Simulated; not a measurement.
## C (Fd-3m): Co_C, q = 0

One charge state (0) of a substitutional impurity in C (Fd-3m), run in a cell of 128 host atoms with 1 C taken out and 1 Co put in.

Method: plane-wave PAW DFT, PBEsol; relaxation and single points of a defect supercell.

## Step 1: Set-up

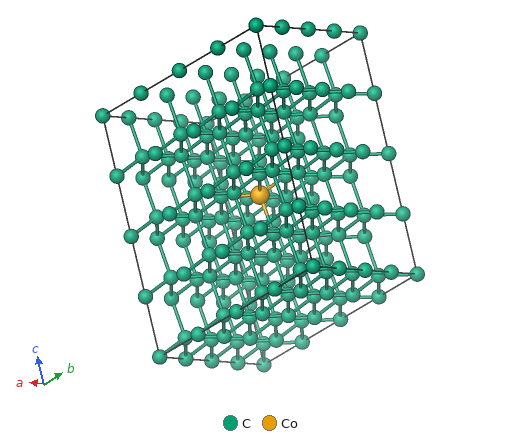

The starting structure, seen slightly off an axis (carbon teal, cobalt orange). Bonds to atoms that aren't drawn are left out. Some periodic images of atoms are drawn too.

The cell holds 128 atoms: 127 C and 1 Co. Cell: a = 10.052 Å, b = 10.052 Å, c = 10.052 Å, α = 60.0°, β = 60.0°, γ = 60.0°. It derives from C (space group Fd-3m). Nearest the centre at fractional (0.500, 0.500, 0.500): Co85 at 0.00 Å, C86 at 1.54 Å, C54 at 1.54 Å, C78 at 1.54 Å, C84 at 1.54 Å, C53 at 2.51 Å, C55 at 2.51 Å, C83 at 2.51 Å.

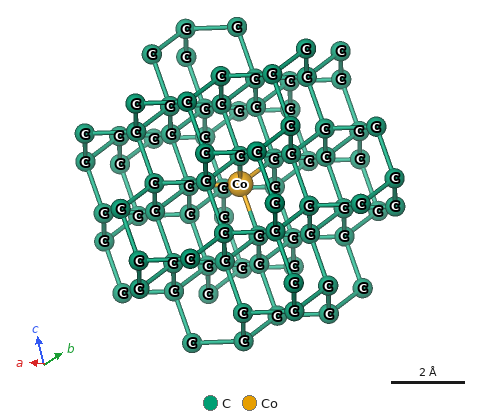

The atoms within 5 Å of the centre.

Known beforehand: the electronic dielectric constant, 5.87, and the static one, 5.87, from a response run on this crystal (DFPT, PBEsol) at that run's own cell.

The cell's shortest repeat is 10.1 Å.

The total moment is held at 1 μB.

## Step 2: Relaxing the atoms, PBEsol

Each atom starts 0.05 Å or so off its site in a random direction: a symmetric start keeps its symmetry, and would miss off-centre moves and Jahn–Teller distortions. Forces are taken at one point at (¼, ¼, ¼). The electron count is odd, so at least one spin is unpaired; this run locks the moment at 1 μB.

Contents of q0_M1.relax/input.yaml:

```yaml
crystal:
  lattice:
    - [0.0, 1.77688093, 1.77688093]
    - [1.77688093, 0.0, 1.77688093]
    - [1.77688093, 1.77688093, 0.0]
  atoms:
    - { symbol: C, position: [0.0, 0.0, 0.0] }
    - { symbol: C, position: [0.25, 0.25, 0.25] }
  supercell: [4, 4, 4]
  defects: [{ substitution: { at: 84, symbol: Co } }]
basis:
  ecutwfc: 420
  xc_grid: 2
hamiltonian:
  xc: pbesol
  pseudopotentials: { kind: paw, paw: { folder: soft_1 }, xc_functional: pbe }
kpoints:
  mp_grid: { grid: [1, 1, 1], shift: [0.25, 0.25, 0.25] }
magnetization:
  spin_polarized: true
  initial_magnetization: 1
  spin_locking: { lock_magnetization: hard }
scf:
  occupations: { method: fixed }
  max_iter: 80
output:
  forces: true
  charged_corrections: { epsilon: 5.87, static_epsilon: 5.87 }
relax:
  f_tol: 0.02
  max_steps: 80
  random_displacement: { amplitude: 0.05, seed: 9495 }
checkpoint:
  write: "../q0_M1.relax.run"
  compress: false
  write_wavefunctions: true
  write_every: 100000
```

Launch:

```console
$ dft run input.yaml --threads 4 --pin off --max-ram 15073MiB --backend cpu --events-out ev --progress --plain --runs-dir out
```

Numbers of over 12 decimals in the logs are rounded to 6 here.

What it wrote:

```text
[... repeated set-up lines and file paths are left out, and long positions are rounded to six places ...]
Engine: dft, aarch64-unknown-linux-gnu
Pseudopotentials: kind: paw
Pseudopotential: C, paw, valence charge 4, recommended cutoff 420 eV (normal), soft_1/C.paw
Pseudopotential: Co, paw, valence charge 17, recommended cutoff 420 eV (normal), soft_1/Co.paw
Functional definition: PBEsol
  exchange = pbesol_x
  correlation = pbesol_c
Crystal: 128 atoms, lattice volume = 718.100 Å³
Basis set: ecut = 420 eV, 14163 PW (Γ), exchange–correlation on 144×144×144 points (8 copies of the dense FFT grid, shifted against one another)
Bands: 391, of which v1, the nominal top of the filled ones, is band 263 counted from 1 (262 counted from 0)
Symmetry: 1 space group operations
k-points: 1
Non-local potential: C, projectors of the file, l = 0: 2, l = 1: 2, l = 2: 1
Non-local potential: Co, projectors of the file, l = 0: 3, l = 1: 2, l = 2: 3, l = 3: 1
PAW form: soft (Blöchl's): semilocal exchange-correlation on the pseudo side does not see the compensation charge
PAW frozen core: C, regenerated for the run's functional, and the local potential with it (the file was generated under x = pbe(κ = 0.804, μ = 0.219515), c = pbe(β = 0.066725))
PAW frozen core: Co, regenerated for the run's functional, and the local potential with it (the file was generated under x = pbe(κ = 0.804, μ = 0.219515), c = pbe(β = 0.066725))
PAW one-centre angular grid: C, 110 points (default); XC on 64 Gauss nodes
PAW one-centre angular grid: Co, 590 points (default); XC on 64 Gauss nodes
Initial density: superposition of atomic densities (chi_scale 0.1, normalization cell, long waves kept (reshape's long-wave potential 0.37 eV rms))
Starting moments: Σ|m| = 1 μB on 128 of 128 sites
Initial wavefunctions: pseudopotential atomic-orbital guess
Functional: x = pbesol(κ = 0.804, μ = 0.123457), c = pbesol(β = 0.046)
SCF iter   1: F=—  HF=-36450.153824 eV  |F-HF|=—  |Δ(HF+E_count)|=         —  Δρ=8.84e-2 (↑8.84e-2 ↓8.66e-2)  dr2=2.48e2  dr2_m=2.12e-2  M=1.000 μB ∫|m|=1.000 μB  β_m=0.30  ethr=3.10e-3  ⟨swp⟩=5.0  Hψ=2606  notcnv=0  defer=252
preconditioner: auto → Resta (q_TF=auto, 2.590 Å⁻¹)  ε∞=4.4  [insulator: Δε(μ)=0.241 eV  Ē_g=17.135 eV  n_scr=180 (ndim 8)  ℏωp=31.5 eV  f_vac=0.000  ε∞_Penn≈4.4]
spin=Collinear: Resta preconditioning applied to the charge; magnetization (m = ρ↑ − ρ↓) channel mixes plain (no charge-response kernel on spin).
SCF iter   2: F=—  HF=-36421.698831 eV  |F-HF|=—  |Δ(HF+E_count)|=    2.85e1  Δρ=6.23e-2 (↑5.79e-2 ↓6.23e-2)  dr2=6.83e1  dr2_m=1.94e-1  M=1.000 μB ∫|m|=1.010 μB  β_m=0.33  ethr=3.10e-3  ⟨swp⟩=4.0  Hψ=1347  notcnv=0  defer=252
SCF iter   3: F=—  HF=-36408.973549 eV  |F-HF|=—  |Δ(HF+E_count)|=    1.27e1  Δρ=4.05e-2 (↑4.05e-2 ↓3.86e-2)  dr2=3.53e1  dr2_m=7.04e-2  M=1.000 μB ∫|m|=1.014 μB  β_m=0.42  ethr=3.10e-3  ⟨swp⟩=5.0  Hψ=1339  notcnv=0  defer=253
SCF iter   4: F=—  HF=-36397.876732 eV  |F-HF|=—  |Δ(HF+E_count)|=    1.11e1  Δρ=8.40e-3 (↑7.92e-3 ↓8.40e-3)  dr2=1.49e0  dr2_m=3.00e-3  M=1.000 μB ∫|m|=1.053 μB  β_m=0.43  ethr=3.10e-3  ⟨swp⟩=3.0  Hψ=1323  notcnv=0  defer=253
SCF iter   5: F=—  HF=-36397.601651 eV  |F-HF|=—  |Δ(HF+E_count)|=   2.75e-1  Δρ=3.43e-3 (↑3.35e-3 ↓3.43e-3)  dr2=1.69e-1  dr2_m=1.03e-3  M=1.000 μB ∫|m|=1.066 μB  β_m=0.71  ethr=2.83e-4  ⟨swp⟩=4.0  Hψ=1064  notcnv=0  defer=253
SCF iter   6: F=—  HF=-36397.711195 eV  |F-HF|=—  |Δ(HF+E_count)|=   1.10e-1  Δρ=9.68e-4 (↑8.93e-4 ↓9.68e-4)  dr2=3.09e-2  dr2_m=9.05e-5  M=1.000 μB ∫|m|=1.069 μB  β_m=0.70  ethr=3.23e-5  ⟨swp⟩=3.0  Hψ=1067  notcnv=0  defer=253
SCF iter   7: F=—  HF=-36397.708241 eV  |F-HF|=—  |Δ(HF+E_count)|=   2.95e-3  Δρ=3.22e-4 (↑3.22e-4 ↓2.76e-4)  dr2=3.24e-3  dr2_m=3.24e-5  M=1.000 μB ∫|m|=1.070 μB  β_m=0.76  ethr=5.89e-6  ⟨swp⟩=2.0  Hψ=1327  notcnv=0  defer=253
SCF iter   8: F=—  HF=-36397.707183 eV  |F-HF|=—  |Δ(HF+E_count)|=   1.06e-3  Δρ=1.69e-4 (↑1.69e-4 ↓1.42e-4)  dr2=6.02e-4  dr2_m=9.06e-6  M=1.000 μB ∫|m|=1.070 μB  β_m=0.88  ethr=6.18e-7  ⟨swp⟩=2.0  Hψ=820  notcnv=0  defer=253
SCF iter   9: F=—  HF=-36397.707114 eV  |F-HF|=—  |Δ(HF+E_count)|=   6.84e-5  Δρ=3.40e-5 (↑2.58e-5 ↓3.40e-5)  dr2=5.53e-5  dr2_m=1.29e-6  M=1.000 μB ∫|m|=1.071 μB  β_m=0.84  ethr=1.15e-7  ⟨swp⟩=2.0  Hψ=1061  notcnv=0  defer=253
SCF iter  10: F=—  HF=-36397.707105 eV  |F-HF|=—  |Δ(HF+E_count)|=   9.51e-6  Δρ=2.46e-5 (↑2.07e-5 ↓2.46e-5)  dr2=1.11e-5  dr2_m=9.42e-8  M=1.000 μB ∫|m|=1.071 μB  β_m=0.85  ethr=1.90e-9  ⟨swp⟩=4.0  Hψ=1929  notcnv=0
SCF iter  11: F=-36397.707103 eV  HF=-36397.707104 eV  |F-HF|=5.80e-7  |Δ(HF+E_count)|=   1.27e-6  Δρ=5.89e-6 (↑4.70e-6 ↓5.89e-6)  dr2=6.69e-7  dr2_m=4.84e-9  M=1.000 μB ∫|m|=1.071 μB  ethr=1.90e-9  ⟨swp⟩=3.0  Hψ=1572  notcnv=0
SCF 1 converged in 11 iterations: F = -36397.707103 eV  dr2 = 6.69e-7
  greatest PAW one-centre occupation: 1.006 electrons in one spin orbital (limit 2), on the Co atom at site 84 (counted from 0), in its partial waves of l = 1
relax step   1: F+E_penalty+E_count = -36397.70710307 eV  Δ(F+E_penalty+E_count) = +0.000e0 eV  max|allowed force component| = 1.031e1 eV/Å  Δτ_max = 0.0000 Å  (11 SCF iters, dr2 threshold 1.00e-5 eV, accepted)
[... the SCF cycles and remarks between the steps are left out from here to the last step ...]
relax step   2: F+E_penalty+E_count = -36406.82956951 eV  Δ(F+E_penalty+E_count) = -9.122e0 eV  max|allowed force component| = 5.074e0 eV/Å  Δτ_max = 0.1087 Å  (7 SCF iters, dr2 threshold 1.00e-4 eV, accepted)
relax step   3: F+E_penalty+E_count = -36409.25798253 eV  Δ(F+E_penalty+E_count) = -2.428e0 eV  max|allowed force component| = 1.945e0 eV/Å  Δτ_max = 0.2000 Å  (7 SCF iters, dr2 threshold 1.00e-4 eV, accepted)
relax step   4: F+E_penalty+E_count = -36409.34821240 eV  Δ(F+E_penalty+E_count) = -9.023e-2 eV  max|allowed force component| = 1.089e0 eV/Å  Δτ_max = 0.1204 Å  (8 SCF iters, dr2 threshold 1.00e-4 eV, accepted)
relax step   5: F+E_penalty+E_count = -36409.41318075 eV  Δ(F+E_penalty+E_count) = -6.497e-2 eV  max|allowed force component| = 5.409e-1 eV/Å  Δτ_max = 0.0808 Å  (7 SCF iters, dr2 threshold 1.00e-4 eV, accepted)
relax step   6: F+E_penalty+E_count = -36409.45367744 eV  Δ(F+E_penalty+E_count) = -4.050e-2 eV  max|allowed force component| = 7.039e-2 eV/Å  Δτ_max = 0.0252 Å  (5 SCF iters, dr2 threshold 7.22e-5 eV, accepted)
relax step   7: F+E_penalty+E_count = -36409.45459878 eV  Δ(F+E_penalty+E_count) = -9.213e-4 eV  max|allowed force component| = 5.863e-2 eV/Å  Δτ_max = 0.0030 Å  (7 SCF iters, accepted)
relax step   8: F+E_penalty+E_count = -36409.45197258 eV  Δ(F+E_penalty+E_count) = +2.626e-3 eV  max|allowed force component| = 2.214e-1 eV/Å  Δτ_max = 0.0293 Å  (9 SCF iters, rejected (line search))
relax step   9: F+E_penalty+E_count = -36409.45585982 eV  Δ(F+E_penalty+E_count) = -1.261e-3 eV  max|allowed force component| = 3.658e-2 eV/Å  Δτ_max = 0.0132 Å  (8 SCF iters, accepted)
relax step  10: F+E_penalty+E_count = -36409.45599328 eV  Δ(F+E_penalty+E_count) = -1.335e-4 eV  max|allowed force component| = 3.964e-2 eV/Å  Δτ_max = 0.0048 Å  (6 SCF iters, dr2 threshold 5.21e-7 eV, accepted)
relax step  11: F+E_penalty+E_count = -36409.41233413 eV  Δ(F+E_penalty+E_count) = +4.366e-2 eV  max|allowed force component| = 6.772e-1 eV/Å  Δτ_max = 0.0422 Å  (8 SCF iters, dr2 threshold 6.12e-7 eV, rejected (line search))
SCF iter   1: F=—  HF=-36409.466806 eV  |F-HF|=—  |Δ(HF+E_count)|=         —  Δρ=2.05e-3 (↑2.05e-3 ↓1.60e-3)  dr2=4.13e-2  dr2_m=4.25e-3  M=1.000 μB ∫|m|=1.107 μB  β_m=0.30  ethr=7.52e-5  ⟨swp⟩=5.0  Hψ=1745  notcnv=0  defer=253
SCF iter   2: F=—  HF=-36409.459904 eV  |F-HF|=—  |Δ(HF+E_count)|=   6.90e-3  Δρ=1.43e-3 (↑1.43e-3 ↓1.05e-3)  dr2=1.62e-2  dr2_m=2.20e-3  M=1.000 μB ∫|m|=1.108 μB  β_m=0.54  ethr=7.87e-6  ⟨swp⟩=2.5  Hψ=848  notcnv=0  defer=252
SCF iter   3: F=—  HF=-36409.460296 eV  |F-HF|=—  |Δ(HF+E_count)|=   3.92e-4  Δρ=1.47e-3 (↑1.10e-3 ↓1.47e-3)  dr2=3.64e-2  dr2_m=4.60e-4  M=1.000 μB ∫|m|=1.108 μB  β_m=0.38  ethr=3.08e-6  ⟨swp⟩=3.0  Hψ=1109  notcnv=0  defer=252
SCF iter   4: F=—  HF=-36409.456742 eV  |F-HF|=—  |Δ(HF+E_count)|=   3.55e-3  Δρ=2.79e-4 (↑2.79e-4 ↓2.05e-4)  dr2=6.50e-4  dr2_m=1.21e-4  M=1.000 μB ∫|m|=1.109 μB  β_m=0.53  ethr=3.08e-6  ⟨swp⟩=3.0  Hψ=1083  notcnv=0  defer=253
SCF iter   5: F=—  HF=-36409.456759 eV  |F-HF|=—  |Δ(HF+E_count)|=   1.70e-5  Δρ=4.86e-5 (↑4.86e-5 ↓3.88e-5)  dr2=2.33e-5  dr2_m=4.01e-6  M=1.000 μB ∫|m|=1.109 μB  β_m=0.60  ethr=1.24e-7  ⟨swp⟩=2.0  Hψ=1327  notcnv=0  defer=241
SCF iter   6: F=—  HF=-36409.456057 eV  |F-HF|=—  |Δ(HF+E_count)|=   7.03e-4  Δρ=1.45e-5 (↑1.45e-5 ↓1.29e-5)  dr2=1.91e-6  dr2_m=5.05e-7  M=1.000 μB ∫|m|=1.109 μB  β_m=0.75  ethr=4.44e-9  ⟨swp⟩=2.0  Hψ=1067  notcnv=0  defer=240
iter 7 did not close the SCF: its close was put off for a magnetic moment that had not settled (scf_convergence_deferred on its scf_iter line)
SCF iter   7: F=-36409.456057 eV  HF=-36409.456057 eV  |F-HF|=5.75e-9  |Δ(HF+E_count)|=   3.53e-7  Δρ=2.81e-6 (↑2.81e-6 ↓2.37e-6)  dr2=8.56e-8  dr2_m=1.68e-8  M=1.000 μB ∫|m|=1.109 μB  β_m=0.80  ethr=1.90e-11  ⟨swp⟩=3.0  Hψ=2453  notcnv=0
iter 8 did not close the SCF: its close was put off for a magnetic moment that had not settled (scf_convergence_deferred on its scf_iter line)
SCF iter   8: F=-36409.456057 eV  HF=-36409.456057 eV  |F-HF|=1.09e-9  |Δ(HF+E_count)|=   2.30e-8  Δρ=7.60e-7 (↑7.60e-7 ↓7.26e-7)  dr2=5.64e-9  dr2_m=1.64e-9  M=1.000 μB ∫|m|=1.109 μB  β_m=0.86  ethr=1.63e-11  ⟨swp⟩=1.5  Hψ=1859  notcnv=0
SCF iter   9: F=-36409.456057 eV  HF=-36409.456057 eV  |F-HF|=1.73e-9  |Δ(HF+E_count)|=   1.46e-9  Δρ=4.73e-7 (↑1.94e-7 ↓4.73e-7)  dr2=2.16e-9  dr2_m=2.26e-10  M=1.000 μB ∫|m|=1.109 μB  ethr=1.07e-12  ⟨swp⟩=1.0  Hψ=1859  notcnv=0
SCF 12 converged in 9 iterations: F = -36409.456057 eV  dr2 = 2.16e-9
relax step  12: F+E_penalty+E_count = -36409.45605698 eV  Δ(F+E_penalty+E_count) = -6.370e-5 eV  max|allowed force component| = 1.800e-2 eV/Å  Δτ_max = 0.0017 Å  (9 SCF iters, accepted)
NSCF: frozen V_eff on 1 k-points
the band table was solved once a step of the walk had ended and its energy, with any forces and stress, was formed, with the checks that follow a solve (3355 applications of the Hamiltonian). They found nothing against the state; [...]
SCF converged after 9 iterations
Stability checked in part: among states of this total moment the steps that led to this state did not find it unstable. No probe was made; neither looks for a lower state of another moment (fixed_total_moment; see scf.lower_state_search)
Magnetization: 1.0000 μB (263.0000 up, 262.0000 down)
Absolute magnetization: 1.1136 μB (∫|ρ↑−ρ↓|, with the PAW one-centre terms)
Spin contamination: 0.0024 ħ² per cell (⟨S²⟩ above its minimum at these occupations)
Per-site moments (μB) at R_I (Å): [(-8.214518981123794e-6, 0.634365), (0.000110616, 0.634287), (9.346234073402558e-5, 0.634181), [... 125 left out ...]
Free energy (F): -36409.456057 eV
Harris-Foulkes:  -36409.456057 eV  (|F-HF|=1.73e-9)
Internal energy: -36409.456057 eV  (E = F + TS)
E sigma→0 (E₀):  -36409.456057 eV
Fermi energy:    15.828560 (↑ 15.828560, ↓ 13.507425) eV
--- Per-component energies (eV) ---
  E_band       = 2037.176571
  E_kinetic    = 11767.944856
  E_local      = -11151.426812  (includes V_loc(G=0)·N_el)
  E_nonlocal   = 3367.926534
  E_hartree    = 3606.580184
  E_xc         = -6128.584377
  E_vxc        = -7598.290459  (∫ρ·V_xc dr)
  E_paw        = -13751.116695  (= ΣΔE_a)
  E_vpaw       = -1562.137272  (= ΣTr[D̂ρ^β])
  E_aug_tail   = 0.002592  (compensation charges beyond the density's cutoff)
  E_ewald      = -24123.650522
  E_core_change = 2.868181  (= ΣΔE_core)
  E_smearing   = -0.000000  (= −TS)
  E_closure    = 0.000000  (closes the sum)
  Σ components = -36409.456057   (vs F -36409.456057, Δ=0.00e0)
--- Forces (eV/Å), atoms counted from 1 ---
  atom   1  C      0.00106886     0.00099807     0.00078911
  atom   2  C      0.00008987     0.00026623     0.00008309
  [... 50 atoms left out ...]
  atom  53  C      0.00100037    -0.00567804    -0.00356970
  atom  54  C      0.00133020    -0.00897196    -0.00266693
  atom  55  C      0.00421256    -0.00176158    -0.00229587
  [... 5 atoms left out ...]
  atom  61  C      0.00115657    -0.00105721    -0.00241487
  [... 16 atoms left out ...]
  atom  78  C     -0.00896737     0.01161594    -0.00662517
  atom  79  C     -0.00374427     0.00574057    -0.00484633
  [... 4 atoms left out ...]
  atom  84  C      0.00842487     0.00292003    -0.00445440
  atom  85  Co     0.00079067    -0.01598212     0.01799718
  atom  86  C     -0.00241662     0.00494036     0.00442464
  atom  87  C      0.00381100     0.00174165     0.00153948
  [... 41 atoms left out ...]
  max |Σ_I F_I| component: 2.74e-5 eV/Å
--- Band table (eV) ---
  k-point 0 ↑: bands = ["-80.2621", "-43.8044", "-43.8023", "-43.7856", [... 383 left out ...] "24.5080", "24.6659", "24.6659", "24.6860"]
  k-point 0 ↓: bands = ["-79.8223", "-43.4959", "-43.4917", "-43.1142", [... 383 left out ...] "24.5126", "24.6703", "24.6704", "24.6886"]
--- Relaxed structure (12 steps of the walk, 10 accepted, 0 SCFs on fresh bases) ---
  F+E_penalty+E_count = -36409.45605698 eV   max|allowed force component| = 1.800e-2 eV/Å
  atoms:
    - { symbol: C, position: [-0.000157, 0.000170, 0.000227] }
    - { symbol: C, position: [0.062394, 0.062716, 0.062776] }
    [... 50 atoms left out ...]
    - { symbol: C, position: [0.246324, 0.500255, 0.500338] }
    - { symbol: C, position: [0.291838, 0.567868, 0.567978] }
    - { symbol: C, position: [0.248108, 0.500026, 0.751720] }
    [... 5 atoms left out ...]
    - { symbol: C, position: [0.248121, 0.751638, 0.500102] }
    [... 16 atoms left out ...]
    - { symbol: C, position: [0.567548, 0.291997, 0.567923] }
    - { symbol: C, position: [0.499689, 0.248438, 0.751685] }
    [... 4 atoms left out ...]
    - { symbol: C, position: [0.567595, 0.567855, 0.292115] }
    - { symbol: Co, position: [0.503263, 0.503289, 0.503579] }
    - { symbol: C, position: [0.573589, 0.574102, 0.574082] }
    - { symbol: C, position: [0.501155, 0.501526, 0.753777] }
    [... 41 atoms left out ...]
```

Run time: 7.5 min. Hardware: 4 threads of Arm Neoverse V1, shared host; peak memory 3.4 GiB.

Step by step:

```tsv
step	energy less that of the first step (eV)	largest force component (eV/Å)
1	0.0000	10.3057
2	-9.1225	5.0741
3	-11.5509	1.9446
4	-11.6411	1.0886
5	-11.7061	0.5409
6	-11.7466	0.0704
7	-11.7475	0.0586
8	-11.7449	0.2214
9	-11.7488	0.0366
10	-11.7489	0.0396
11	-11.7052	0.6772
12	-11.7490	0.0180
```

Relaxation steps 8, 11 were tried and not accepted.

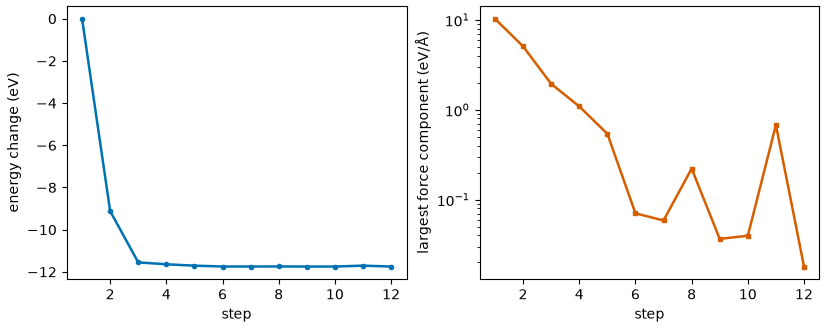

Energy and largest force along the relaxation.

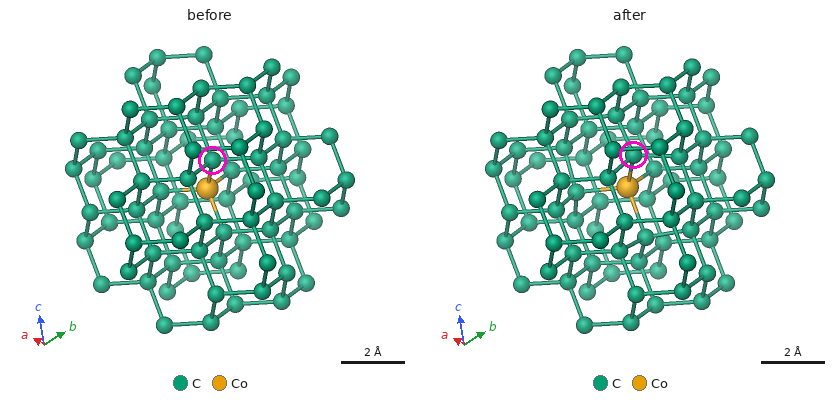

Before and after: the atoms that start within 5 Å of the centre. C86, which moves most, is ringed if it is among them.

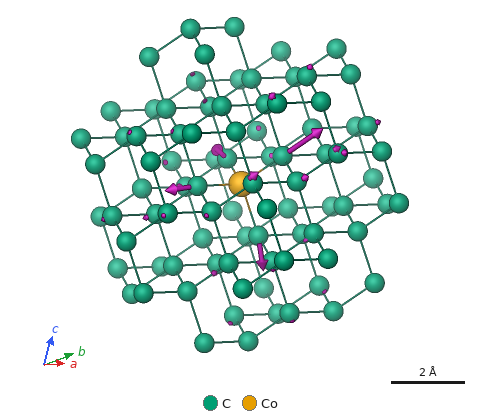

Displacements in the relaxation from the typed sites near the centre, exaggerated, the mean shift taken out; the longest in the cell stands for 0.28 Å.

The atoms that moved most (Å, from the sites as typed, ahead of the random displacement, the mean shift of all atoms taken out):

```tsv
atom	dx	dy	dz	length
C86	0.160	0.159	0.160	0.277
C78	-0.112	0.072	-0.111	0.174
C84	-0.111	-0.111	0.073	0.173
C54	0.073	-0.110	-0.110	0.172
Co85	0.044	0.047	0.045	0.078
C93	0.033	0.017	0.033	0.050
C87	0.033	0.033	0.017	0.050
C117	0.018	0.033	0.033	0.050
```

The largest force component ends at 0.0180 eV/Å, within the tolerance of 0.02 eV/Å. The energy fell by 11.75 eV, counted from the randomly displaced start.

Neighbours of Co85 at the end:

```tsv
atom	distance (Å)
C86	1.737
C78	1.737
C54	1.738
C84	1.739
C117	2.495
C87	2.496
C93	2.497
C109	2.529
C79	2.529
C115	2.530
C55	2.531
C91	2.532
C61	2.532
```

[end of part 1 of 2]

[Logs are printed without paths, hosts, clocks, repeated set-up lines and the standing remarks that a program may print on its own settings, such as how far it seeks lower states.]

[Hosts, paths, dates, database ids (printed as entryN), source tags and the programs' standing remarks are cut or masked in the printed files.]

[A defect's name tells the site on which it was built; relaxed atoms can leave that site.]

[For some hosts the program warned that the k-mesh of the response run may be too coarse for force constants and the static dielectric constant; such warnings are not shown here.]
